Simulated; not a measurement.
## MgF2 (P4_2/mnm): Sb_F, q = −1

How does the lattice of MgF2 (P4_2/mnm) respond to Sb_F at charge −1, and which states lie at the filling edge? The model is a cell of 72 host atoms with 1 F taken out and 1 Sb put in.

Calculated with an electronic-structure code; plane-wave PAW DFT, PBEsol; relaxation and single points of a defect supercell at fixed charge in a uniform background.

### Step 1. The starting structure

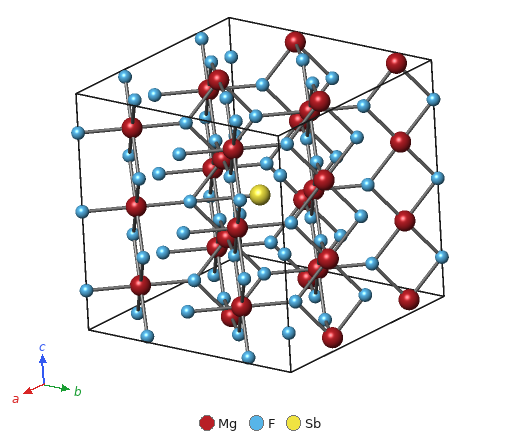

Start, viewed slightly off an axis; magnesium red, fluorine blue, antimony yellow. Bonds to atoms that aren't drawn are left out. Some periodic images of atoms are drawn too.

The cell holds 72 atoms: 24 Mg, 47 F and 1 Sb. Cell: a = 9.279 Å, b = 9.279 Å, c = 9.191 Å, α = 90.0°, β = 90.0°, γ = 90.0°. It derives from MgF2 (space group P4_2/mnm). Nearest the centre at fractional (0.402, 0.598, 0.500): Sb28 at 0.00 Å, Mg25 at 1.99 Å, Mg62 at 2.00 Å, Mg68 at 2.00 Å, F48 at 2.58 Å, F35 at 2.82 Å, F9 at 2.82 Å, F29 at 2.82 Å. The cell carries charge −1.

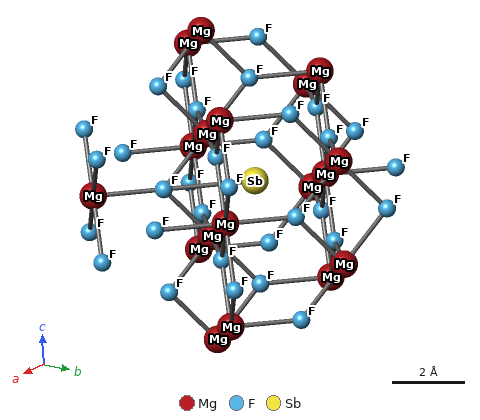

The atoms within 5 Å of the centre.

Coordinates:

```xyz
72
Lattice="9.2787 0.0000 0.0000 0.0000 9.2787 0.0000 0.0000 0.0000 9.1909" Properties=species:S:1:pos:R:3 pbc="T T T"
Mg    2.3197    2.3197    1.5318
Mg    0.0000    0.0000    0.0000
F     3.2315    3.2315    0.0000
F     3.7276    0.9118    1.5318
F     1.4079    1.4079    0.0000
F     0.9118    3.7276    1.5318
Mg    2.3197    2.3197    4.5955
Mg    0.0000    0.0000    3.0636
F     3.2315    3.2315    3.0636
F     3.7276    0.9118    4.5955
F     1.4079    1.4079    3.0636
F     0.9118    3.7276    4.5955
Mg    2.3197    2.3197    7.6591
Mg    0.0000    0.0000    6.1273
F     3.2315    3.2315    6.1273
F     3.7276    0.9118    7.6591
F     1.4079    1.4079    6.1273
F     0.9118    3.7276    7.6591
Mg    2.3197    6.9591    1.5318
Mg    0.0000    4.6394    0.0000
F     3.2315    7.8709    0.0000
F     3.7276    5.5512    1.5318
F     1.4079    6.0472    0.0000
F     0.9118    8.3669    1.5318
Mg    2.3197    6.9591    4.5955
Mg    0.0000    4.6394    3.0636
F     3.2315    7.8709    3.0636
Sb    3.7276    5.5512    4.5955
F     1.4079    6.0472    3.0636
F     0.9118    8.3669    4.5955
Mg    2.3197    6.9591    7.6591
Mg    0.0000    4.6394    6.1273
F     3.2315    7.8709    6.1273
F     3.7276    5.5512    7.6591
F     1.4079    6.0472    6.1273
F     0.9118    8.3669    7.6591
Mg    6.9591    2.3197    1.5318
Mg    4.6394    0.0000    0.0000
F     7.8709    3.2315    0.0000
F     8.3669    0.9118    1.5318
F     6.0472    1.4079    0.0000
F     5.5512    3.7276    1.5318
Mg    6.9591    2.3197    4.5955
Mg    4.6394    0.0000    3.0636
F     7.8709    3.2315    3.0636
F     8.3669    0.9118    4.5955
F     6.0472    1.4079    3.0636
F     5.5512    3.7276    4.5955
Mg    6.9591    2.3197    7.6591
Mg    4.6394    0.0000    6.1273
F     7.8709    3.2315    6.1273
F     8.3669    0.9118    7.6591
F     6.0472    1.4079    6.1273
F     5.5512    3.7276    7.6591
Mg    6.9591    6.9591    1.5318
Mg    4.6394    4.6394    0.0000
F     7.8709    7.8709    0.0000
F     8.3669    5.5512    1.5318
F     6.0472    6.0472    0.0000
F     5.5512    8.3669    1.5318
Mg    6.9591    6.9591    4.5955
Mg    4.6394    4.6394    3.0636
F     7.8709    7.8709    3.0636
F     8.3669    5.5512    4.5955
F     6.0472    6.0472    3.0636
F     5.5512    8.3669    4.5955
Mg    6.9591    6.9591    7.6591
Mg    4.6394    4.6394    6.1273
F     7.8709    7.8709    6.1273
F     8.3669    5.5512    7.6591
F     6.0472    6.0472    6.1273
F     5.5512    8.3669    7.6591
```

Known beforehand: the electronic dielectric constant, (2.03, 2.03, 2.06), and the static one, (5.73, 5.73, 4.84), from a response run on this crystal (DFPT, PBEsol) at that run's own cell.

The cell's shortest repeat is 9.2 Å.

The run is spin-polarised, with the moment locked to 1 μB.

### Step 2. Relaxation, PBEsol

Each atom starts 0.05 Å or so off its site in a random direction: a symmetric start keeps its symmetry, and would miss off-centre moves and Jahn–Teller distortions. Forces are taken at one point at (¼, ¼, ¼). The cell holds 1 electron more than the neutral one, with a uniform background that keeps it neutral on the whole. The electron count is odd, so at least one spin is unpaired; this run locks the moment at 1 μB.

Input file qm1_M1.relax/input.yaml:

```yaml
crystal:
  lattice:
    - [4.63936861, 0.0, 0.0]
    - [0.0, 4.63936861, 0.0]
    - [0.0, 0.0, 3.06364118]
  atoms:
    - { symbol: Mg, position: [0.5, 0.5, 0.5] }
    - { symbol: Mg, position: [0.0, 0.0, 0.0] }
    - { symbol: F, position: [0.69653738, 0.69653738, 0.0] }
    - { symbol: F, position: [0.80346262, 0.19653738, 0.5] }
    - { symbol: F, position: [0.30346262, 0.30346262, 0.0] }
    - { symbol: F, position: [0.19653738, 0.80346262, 0.5] }
  supercell: [2, 2, 3]
  defects: [{ substitution: { at: 27, symbol: Sb } }]
total_charge: -1
basis:
  ecutwfc: 420
  xc_grid: 2
hamiltonian:
  xc: pbesol
  pseudopotentials: { kind: paw, paw: { folder: soft_1 }, xc_functional: pbe }
kpoints:
  mp_grid: { grid: [1, 1, 1], shift: [0.25, 0.25, 0.25] }
magnetization:
  spin_polarized: true
  initial_magnetization: 1
  spin_locking: { lock_magnetization: hard }
scf:
  occupations: { method: fixed }
  max_iter: 100
output:
  forces: true
  charged_corrections: { epsilon: [2.03, 2.03, 2.06], static_epsilon: [5.73, 5.73, 4.84] }
relax:
  f_tol: 0.02
  max_steps: 80
  random_displacement: { amplitude: 0.05, seed: 7305 }
checkpoint:
  write: "../qm1_M1.relax.run"
  compress: false
  write_wavefunctions: true
  write_every: 100000
```

On the command line:

```sh
$ dft run input.yaml --threads 4 --pin off --max-ram 15073MiB --backend cpu --events-out ev --progress --plain --runs-dir out
```

Numbers of over 12 decimals in the logs are rounded to 6 here.

What it wrote:

```text
[... repeated set-up lines and file paths are left out, and long positions are rounded to six places ...]
Engine: dft, x86_64-unknown-linux-gnu
Pseudopotentials: kind: paw
Pseudopotential: Mg, paw, valence charge 10, recommended cutoff 420 eV (normal), soft_1/Mg.paw
Pseudopotential: F, paw, valence charge 7, recommended cutoff 420 eV (normal), soft_1/F.paw
Pseudopotential: Sb, paw, valence charge 15, recommended cutoff 420 eV (normal), soft_1/Sb.paw
Functional definition: PBEsol
  exchange = pbesol_x
  correlation = pbesol_c
Crystal: 72 atoms, lattice volume = 791.292 Å³
Basis set: ecut = 420 eV, 15483 PW (Γ), exchange–correlation on 128×128×128 points (8 copies of the dense FFT grid, shifted against one another)
Bands: 365, of which v1, the nominal top of the filled ones, is band 293 counted from 1 (292 counted from 0)
Symmetry: 1 space group operations
k-points: 1
Non-local potential: Mg, projectors of the file, l = 0: 3, l = 1: 2, l = 2: 1
Non-local potential: F, projectors of the file, l = 0: 2, l = 1: 2, l = 2: 1
Non-local potential: Sb, projectors of the file, l = 0: 2, l = 1: 2, l = 2: 2, l = 3: 1
PAW form: soft (Blöchl's): semilocal exchange-correlation on the pseudo side does not see the compensation charge
PAW frozen core: Mg, regenerated for the run's functional, and the local potential with it (the file was generated under x = pbe(κ = 0.804, μ = 0.219515), c = pbe(β = 0.066725))
PAW frozen core: F, regenerated for the run's functional, and the local potential with it (the file was generated under x = pbe(κ = 0.804, μ = 0.219515), c = pbe(β = 0.066725))
PAW frozen core: Sb, regenerated for the run's functional, and the local potential with it (the file was generated under x = pbe(κ = 0.804, μ = 0.219515), c = pbe(β = 0.066725))
PAW one-centre angular grid: Mg, 110 points (default); XC on 64 Gauss nodes
PAW one-centre angular grid: F, 110 points (default); XC on 64 Gauss nodes
PAW one-centre angular grid: Sb, 590 points (default); XC on 64 Gauss nodes
Initial density: superposition of atomic densities (chi_scale 0.1, normalization cell, long waves 11 % of neutral atoms scaled as one to the charged cell's electrons (reshape's long-wave potential 1.11 eV rms, cloud 1.98 Å wide))
Starting moments: Σ|m| = 1 μB on 72 of 72 sites
Initial wavefunctions: pseudopotential atomic-orbital guess
Functional: x = pbesol(κ = 0.804, μ = 0.123457), c = pbesol(β = 0.046)
SCF iter   1: F=—  HF=-90065.538480 eV  |F-HF|=—  |Δ(HF+E_count)|=         —  Δρ=6.78e-2 (↑6.47e-2 ↓6.78e-2)  dr2=1.65e2  dr2_m=1.91e-1  M=1.000 μB ∫|m|=1.053 μB  β_m=0.30  ethr=3.10e-3  ⟨swp⟩=6.0  Hψ=2744  notcnv=0  defer=136
preconditioner: auto → Resta (q_TF=auto, 2.594 Å⁻¹)  ε∞=3.1  [insulator: Δε(μ)=0.162 eV  Ē_g=17.726 eV  n_scr=250 (ndim 8)  ℏωp=25.8 eV  f_vac=0.004  ε∞_Penn≈3.1]
spin=Collinear: Resta preconditioning applied to the charge; magnetization (m = ρ↑ − ρ↓) channel mixes plain (no charge-response kernel on spin).
SCF iter   2: F=—  HF=-90029.667147 eV  |F-HF|=—  |Δ(HF+E_count)|=    3.59e1  Δρ=3.53e-2 (↑3.47e-2 ↓3.53e-2)  dr2=5.17e1  dr2_m=1.29e-1  M=1.000 μB ∫|m|=1.094 μB  β_m=0.45  ethr=3.10e-3  ⟨swp⟩=3.5  Hψ=1336  notcnv=0  defer=140
SCF iter   3: F=—  HF=-90014.946280 eV  |F-HF|=—  |Δ(HF+E_count)|=    1.47e1  Δρ=1.37e-2 (↑1.32e-2 ↓1.37e-2)  dr2=9.24e0  dr2_m=2.22e-2  M=1.000 μB ∫|m|=1.074 μB  β_m=0.56  ethr=3.10e-3  ⟨swp⟩=3.0  Hψ=1334  notcnv=0  defer=139
SCF iter   4: F=—  HF=-90012.184196 eV  |F-HF|=—  |Δ(HF+E_count)|=    2.76e0  Δρ=5.57e-3 (↑5.57e-3 ↓4.99e-3)  dr2=7.95e-1  dr2_m=7.27e-3  M=1.000 μB ∫|m|=1.085 μB  β_m=0.57  ethr=1.58e-3  ⟨swp⟩=3.0  Hψ=1079  notcnv=0  defer=140
SCF iter   5: F=—  HF=-90012.021220 eV  |F-HF|=—  |Δ(HF+E_count)|=   1.63e-1  Δρ=2.14e-3 (↑1.97e-3 ↓2.14e-3)  dr2=1.24e-1  dr2_m=2.75e-3  M=1.000 μB ∫|m|=1.081 μB  β_m=0.69  ethr=1.36e-4  ⟨swp⟩=2.0  Hψ=1139  notcnv=0  defer=140
SCF iter   6: F=—  HF=-90012.029717 eV  |F-HF|=—  |Δ(HF+E_count)|=   8.50e-3  Δρ=5.73e-4 (↑5.73e-4 ↓5.64e-4)  dr2=1.32e-2  dr2_m=1.56e-4  M=1.000 μB ∫|m|=1.072 μB  β_m=0.80  ethr=2.13e-5  ⟨swp⟩=2.5  Hψ=1276  notcnv=0  defer=140
SCF iter   7: F=—  HF=-90012.033259 eV  |F-HF|=—  |Δ(HF+E_count)|=   3.54e-3  Δρ=2.67e-4 (↑2.62e-4 ↓2.67e-4)  dr2=1.38e-3  dr2_m=4.46e-6  M=1.000 μB ∫|m|=1.067 μB  β_m=0.76  ethr=2.25e-6  ⟨swp⟩=3.0  Hψ=970  notcnv=0  defer=141
SCF iter   8: F=—  HF=-90012.035224 eV  |F-HF|=—  |Δ(HF+E_count)|=   1.96e-3  Δρ=1.05e-4 (↑1.02e-4 ↓1.05e-4)  dr2=2.32e-4  dr2_m=1.13e-6  M=1.000 μB ∫|m|=1.067 μB  β_m=0.78  ethr=2.35e-7  ⟨swp⟩=2.0  Hψ=1005  notcnv=0  defer=141
SCF iter   9: F=—  HF=-90012.035316 eV  |F-HF|=—  |Δ(HF+E_count)|=   9.25e-5  Δρ=2.22e-5 (↑2.19e-5 ↓2.22e-5)  dr2=1.79e-5  dr2_m=1.40e-7  M=1.000 μB ∫|m|=1.067 μB  β_m=0.80  ethr=3.96e-8  ⟨swp⟩=2.0  Hψ=913  notcnv=0  defer=141
SCF iter  10: F=-90012.035327 eV  HF=-90012.035327 eV  |F-HF|=3.21e-7  |Δ(HF+E_count)|=   1.01e-5  Δρ=7.94e-6 (↑7.58e-6 ↓7.94e-6)  dr2=1.48e-6  dr2_m=1.11e-8  M=1.000 μB ∫|m|=1.067 μB  ethr=1.71e-9  ⟨swp⟩=4.0  Hψ=2287  notcnv=0
SCF 1 converged in 10 iterations: F = -90012.035327 eV  dr2 = 1.48e-6
  greatest PAW one-centre occupation: 1.001 electrons in one spin orbital (limit 2), on the Mg atom at site 24 (counted from 0), in its partial waves of l = 1
relax step   1: F+E_penalty+E_count = -90012.03532684 eV  Δ(F+E_penalty+E_count) = +0.000e0 eV  max|allowed force component| = 9.928e0 eV/Å  Δτ_max = 0.0000 Å  (10 SCF iters, dr2 threshold 1.00e-5 eV, accepted)
[... the SCF cycles and remarks between the steps are left out from here to the last step ...]
relax step   2: F+E_penalty+E_count = -90016.89166857 eV  Δ(F+E_penalty+E_count) = -4.856e0 eV  max|allowed force component| = 4.739e0 eV/Å  Δτ_max = 0.1935 Å  (6 SCF iters, dr2 threshold 1.00e-4 eV, accepted)
relax step   3: F+E_penalty+E_count = -90019.97733864 eV  Δ(F+E_penalty+E_count) = -3.086e0 eV  max|allowed force component| = 3.202e0 eV/Å  Δτ_max = 0.2000 Å  (6 SCF iters, dr2 threshold 1.00e-4 eV, accepted)
relax step   4: F+E_penalty+E_count = -90021.41284415 eV  Δ(F+E_penalty+E_count) = -1.436e0 eV  max|allowed force component| = 8.088e-1 eV/Å  Δτ_max = 0.1948 Å  (6 SCF iters, dr2 threshold 1.00e-4 eV, accepted)
relax step   5: F+E_penalty+E_count = -90021.66905113 eV  Δ(F+E_penalty+E_count) = -2.562e-1 eV  max|allowed force component| = 2.443e-1 eV/Å  Δτ_max = 0.2000 Å  (7 SCF iters, dr2 threshold 4.17e-5 eV, accepted)
[...]
relax step  11: F+E_penalty+E_count = -90022.25373904 eV  Δ(F+E_penalty+E_count) = -5.040e-2 eV  max|allowed force component| = 2.902e-1 eV/Å  Δτ_max = 0.1045 Å  (6 SCF iters, dr2 threshold 1.53e-5 eV, accepted)
relax step  12: F+E_penalty+E_count = -90022.37982655 eV  Δ(F+E_penalty+E_count) = -1.261e-1 eV  max|allowed force component| = 2.464e-1 eV/Å  Δτ_max = 0.2000 Å  (6 SCF iters, dr2 threshold 2.61e-5 eV, accepted)
relax step  13: F+E_penalty+E_count = -90022.37902639 eV  Δ(F+E_penalty+E_count) = +8.002e-4 eV  max|allowed force component| = 3.173e-1 eV/Å  Δτ_max = 0.1745 Å  (6 SCF iters, dr2 threshold 4.38e-5 eV, rejected (line search))
relax step  14: F+E_penalty+E_count = -90022.41344386 eV  Δ(F+E_penalty+E_count) = -3.362e-2 eV  max|allowed force component| = 5.669e-2 eV/Å  Δτ_max = 0.0872 Å  (8 SCF iters, accepted)
relax step  15: F+E_penalty+E_count = -90022.41684199 eV  Δ(F+E_penalty+E_count) = -3.398e-3 eV  max|allowed force component| = 5.706e-2 eV/Å  Δτ_max = 0.0431 Å  (8 SCF iters, accepted)
relax step  16: F+E_penalty+E_count = -90022.41805207 eV  Δ(F+E_penalty+E_count) = -1.210e-3 eV  max|allowed force component| = 2.106e-2 eV/Å  Δτ_max = 0.0237 Å  (7 SCF iters, accepted)
SCF iter   1: F=—  HF=-90022.417204 eV  |F-HF|=—  |Δ(HF+E_count)|=         —  Δρ=3.48e-4 (↑3.02e-4 ↓3.48e-4)  dr2=3.24e-3  dr2_m=5.59e-5  M=1.000 μB ∫|m|=1.081 μB  β_m=0.30  ethr=5.34e-6  ⟨swp⟩=5.0  Hψ=1403  notcnv=0  defer=141
SCF iter   2: F=—  HF=-90022.416672 eV  |F-HF|=—  |Δ(HF+E_count)|=   5.32e-4  Δρ=2.26e-4 (↑1.99e-4 ↓2.26e-4)  dr2=1.20e-3  dr2_m=2.42e-5  M=1.000 μB ∫|m|=1.081 μB  β_m=0.52  ethr=5.54e-7  ⟨swp⟩=2.0  Hψ=1176  notcnv=0  defer=141
SCF iter   3: F=—  HF=-90022.416421 eV  |F-HF|=—  |Δ(HF+E_count)|=   2.51e-4  Δρ=4.77e-5 (↑4.32e-5 ↓4.77e-5)  dr2=3.77e-5  dr2_m=1.08e-6  M=1.000 μB ∫|m|=1.081 μB  β_m=0.64  ethr=2.05e-7  ⟨swp⟩=2.5  Hψ=1264  notcnv=0  defer=139
SCF iter   4: F=—  HF=-90022.418246 eV  |F-HF|=—  |Δ(HF+E_count)|=   1.82e-3  Δρ=2.02e-5 (↑1.93e-5 ↓2.02e-5)  dr2=6.65e-6  dr2_m=3.87e-8  M=1.000 μB ∫|m|=1.081 μB  β_m=0.61  ethr=6.45e-9  ⟨swp⟩=2.0  Hψ=1119  notcnv=0  defer=136
SCF iter   5: F=—  HF=-90022.418245 eV  |F-HF|=—  |Δ(HF+E_count)|=   7.95e-7  Δρ=3.58e-6 (↑3.52e-6 ↓3.58e-6)  dr2=3.01e-7  dr2_m=6.98e-9  M=1.000 μB ∫|m|=1.081 μB  β_m=0.80  ethr=1.14e-9  ⟨swp⟩=2.0  Hψ=1119  notcnv=0  defer=136
SCF iter   6: F=-90022.418246 eV  HF=-90022.418246 eV  |F-HF|=1.79e-8  |Δ(HF+E_count)|=   1.03e-7  Δρ=1.57e-6 (↑1.56e-6 ↓1.57e-6)  dr2=4.64e-8  dr2_m=4.56e-10  M=1.000 μB ∫|m|=1.081 μB  ethr=1.71e-11  ⟨swp⟩=4.0  Hψ=2297  notcnv=0
SCF 17 converged in 6 iterations: F = -90022.418246 eV  dr2 = 4.64e-8
relax step  17: F+E_penalty+E_count = -90022.41824551 eV  Δ(F+E_penalty+E_count) = -1.934e-4 eV  max|allowed force component| = 3.604e-3 eV/Å  Δτ_max = 0.0085 Å  (6 SCF iters, accepted)
NSCF: frozen V_eff on 1 k-points
the band table was solved once a step of the walk had ended and its energy, with any forces and stress, was formed, with the checks that follow a solve (3043 applications of the Hamiltonian). They found nothing against the state; [...]
SCF converged after 6 iterations
Stability checked in part: among states of this total moment the steps that led to this state did not find it unstable. No probe was made; neither looks for a lower state of another moment (fixed_total_moment; see scf.lower_state_search)
Magnetization: 1.0000 μB (293.0000 up, 292.0000 down)
Absolute magnetization: 1.0791 μB (∫|ρ↑−ρ↓|, with the PAW one-centre terms)
Spin contamination: 0.0029 ħ² per cell (⟨S²⟩ above its minimum at these occupations)
Per-site moments (μB) at R_I (Å): [(5.358994793857863e-6, 0.803567), (1.3142888382697435e-5, 0.803430), (0.000421735, 0.821793), [... 69 left out ...]
Free energy (F): -90022.418246 eV
Harris-Foulkes:  -90022.418246 eV  (|F-HF|=1.79e-8)
Internal energy: -90022.418246 eV  (E = F + TS)
E sigma→0 (E₀):  -90022.418246 eV
Fermi energy:    7.148460 (↑ 7.069217, ↓ 7.148460) eV
--- Per-component energies (eV) ---
  E_band       = -9816.016631
  E_kinetic    = 11243.620026
  E_local      = -66666.506398  (includes V_loc(G=0)·N_el)
  E_nonlocal   = 9198.820142
  E_hartree    = 23390.848568
  E_xc         = -4343.773935
  E_vxc        = -5575.435925  (∫ρ·V_xc dr)
  E_paw        = -20746.661437  (= ΣΔE_a)
  E_vpaw       = -4798.242614  (= ΣTr[D̂ρ^β])
  E_aug_tail   = 0.028749  (compensation charges beyond the density's cutoff)
  E_ewald      = -42102.533317
  E_core_change = 3.739356  (= ΣΔE_core)
  E_smearing   = -0.000000  (= −TS)
  E_closure    = -0.000000  (closes the sum)
  E_deformation_potential = -13.291366  (in the stress; not in F)
  Σ components = -90022.418246   (vs F -90022.418246, Δ=0.00e0)
--- Forces (eV/Å), atoms counted from 1 ---
  atom   1  Mg    -0.00157229     0.00029111    -0.00048911
  atom   2  Mg    -0.00058399     0.00070313     0.00006703
  [... 12 atoms left out ...]
  atom  15  F      0.00001092     0.00045580    -0.00044292
  [... 9 atoms left out ...]
  atom  25  Mg    -0.00199785     0.00089857    -0.00110236
  [... 2 atoms left out ...]
  atom  28  Sb     0.00065861    -0.00262059    -0.00097351
  atom  29  F     -0.00117211    -0.00090561    -0.00022489
  [... 3 atoms left out ...]
  atom  33  F      0.00327587     0.00170785    -0.00105996
  [... 1 atom left out ...]
  atom  35  F     -0.00062261    -0.00044904    -0.00084694
  [... 12 atoms left out ...]
  atom  48  F     -0.00046492    -0.00054895    -0.00007567
  [... 13 atoms left out ...]
  atom  62  Mg     0.00239262    -0.00020224     0.00108699
  [... 5 atoms left out ...]
  atom  68  Mg     0.00104183    -0.00039410    -0.00036630
  [... 2 atoms left out ...]
  atom  71  F      0.00013420     0.00093551    -0.00043214
  [... 1 atom left out ...]
  max |Σ_I F_I| component: 1.39e-4 eV/Å
--- Charged-cell corrections in eV (Makov–Payne, q = -1.000 e, ε = [5.730, 5.730, 4.840]) ---
  F (periodic)     = -90022.418246  (uncorrected; the corrections below are reported, never added to it)
  E_corr1          = +0.406973  (monopole, q²α_M/2ε̄L, of the cell on which ε is isotropic)
  F Makov-Payne    = -90022.011273  (F + E_corr1; no measured alignment; for a localised charge, not one spread in a band: unchecked)
  no potential alignment in this run, which stands beside a crystal: run the host's input off dft write-host-input, and read the two finished runs by dft place-levels (neither reads a slab, a wire or a sheet, whose cell leaves a vacuum)
--- Band table (eV) ---
  k-point 0 ↑: bands = ["-68.2342", "-68.2324", "-68.1453", "-68.0240", [... 357 left out ...] "18.1417", "18.1977", "18.2449", "18.2832"]
  k-point 0 ↓: bands = ["-68.2342", "-68.2323", "-68.1459", "-68.0240", [... 357 left out ...] "18.1642", "18.2386", "18.2601", "18.2997"]
--- Relaxed structure (17 steps of the walk, 16 accepted, 0 SCFs on fresh bases) ---
  F+E_penalty+E_count = -90022.41824551 eV   max|allowed force component| = 3.604e-3 eV/Å
  atoms:
    - { symbol: Mg, position: [0.255557, 0.245560, 0.165623] }
    - { symbol: Mg, position: [-0.003091, 0.000543, 0.000443] }
    [... 12 atoms left out ...]
    - { symbol: F, position: [0.348607, 0.348926, 0.668770] }
    [... 9 atoms left out ...]
    - { symbol: Mg, position: [0.138622, 0.709740, 0.500486] }
    [... 2 atoms left out ...]
    - { symbol: Sb, position: [0.419307, 0.711865, 0.502075] }
    - { symbol: F, position: [0.130161, 0.643398, 0.303472] }
    [... 3 atoms left out ...]
    - { symbol: F, position: [0.322587, 0.902636, 0.717250] }
    [... 1 atom left out ...]
    - { symbol: F, position: [0.129864, 0.643031, 0.697326] }
    [... 12 atoms left out ...]
    - { symbol: F, position: [0.597849, 0.382698, 0.500081] }
    [... 13 atoms left out ...]
    - { symbol: Mg, position: [0.512723, 0.488970, 0.331021] }
    [... 5 atoms left out ...]
    - { symbol: Mg, position: [0.513944, 0.487622, 0.669912] }
    [... 2 atoms left out ...]
    - { symbol: F, position: [0.688401, 0.624009, 0.673967] }
    [... 1 atom left out ...]
```

Wall time 5.5 min (4 threads of Intel Xeon Platinum 8175M at 2.50GHz (Skylake/Cascade Lake), shared host); peak memory 3.3 GiB; 21 min of CPU time.

(Continued in part 2 of 2.)

[Logs are printed without paths, hosts, clocks, repeated set-up lines and the standing remarks that a program may print on its own settings, such as how far it seeks lower states.]

[Hosts, paths, dates, database ids (printed as entryN), source tags and the programs' standing remarks are cut or masked in the printed files.]

[A defect's name tells the site on which it was built; relaxed atoms can leave that site.]

[For some hosts the program warned that the k-mesh of the response run may be too coarse for force constants and the static dielectric constant; such warnings are not shown here.]
